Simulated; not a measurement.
# Neighbours in CaO, shell by shell

CaO, cubic, space group Fm3̄m (No. 225), a = 4.831 Å. The picture shows the structure after relaxing cell and atoms with PBE.

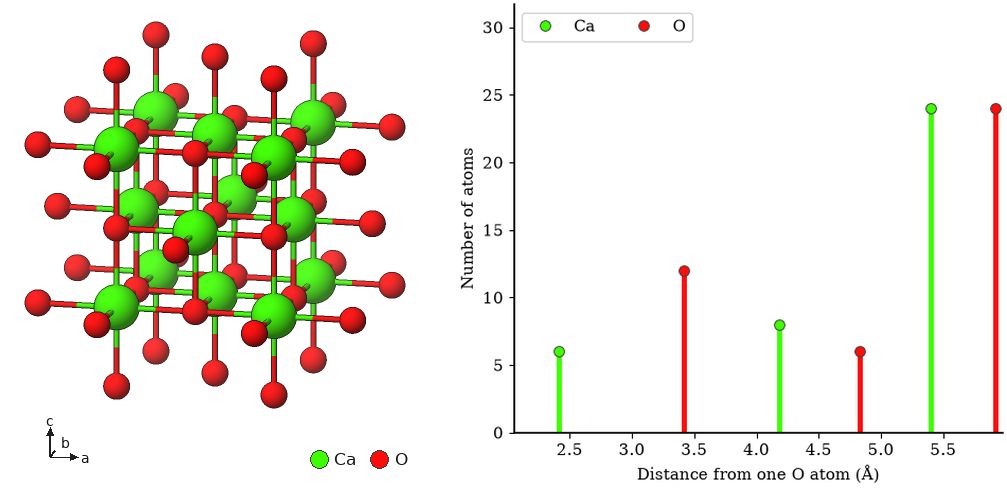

Counting outward from one O, the atoms come in shells: 6 Ca at 2.42 Å, 12 O at 3.42 Å, 8 Ca at 4.18 Å and 6 O at 4.83 Å. These are the distances at which a pair distribution function of the crystal peaks. The nearest other O atoms lie 3.42 Å away, 1.41 times as far as the first shell.

| distance (Å) | element | atoms |
| --- | --- | --- |
| 2.415 | Ca | 6 |
| 3.416 | O | 12 |
| 4.184 | Ca | 8 |
| 4.831 | O | 6 |
| 5.401 | Ca | 24 |
| 5.916 | O | 24 |

The run (cell relaxation, PBE, CaO, 2 atoms, k-mesh 10×10×10, cutoff 420 eV) took 2.1 s on 1 × NVIDIA GB200 with 32 threads of Arm Neoverse V2, shared host.
